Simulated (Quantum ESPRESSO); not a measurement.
# Counting the atoms in a cell of MgH₂

MgH₂, tetragonal, space group P4₂/mnm (No. 136), a = 4.422 Å and c = 2.986 Å. This is the relaxed structure, by PBEsol with D3(BJ) dispersion in Quantum ESPRESSO.

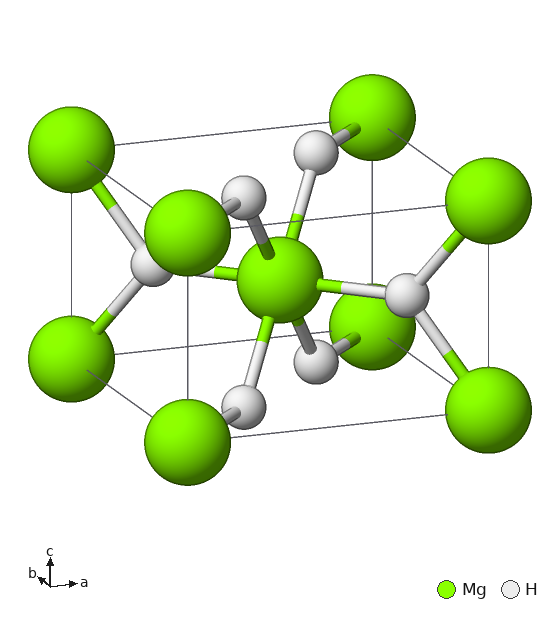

An atom on a face belongs half to this cell, one on an edge a quarter and one at a corner an eighth, since the neighbouring cells share it. That gives:

```
element        place  drawn  share of each  atoms
     Mg  at a corner      8            1/8      1
     Mg       inside      1              1      1
      H    on a face      4            1/2      2
      H       inside      2              1      2
```

So the cell holds 2 Mg and 4 H, which is two formula units of MgH₂.

Its volume is 58.39 Å³ and the atoms in it weigh 52.64 u, so the density is 52.64 × 1.6605 / 58.39 = 1.50 g/cm³.

Run time: 27 s on 8 MPI ranks of Arm Neoverse V2, shared host (Quantum ESPRESSO's pw.x, cell relaxation, PBEsol+D3(BJ), MgH2, 6 atoms, k-mesh 4×4×6, cutoff 612.3 eV).

[This study's Quantum ESPRESSO runs used version 7.5.]
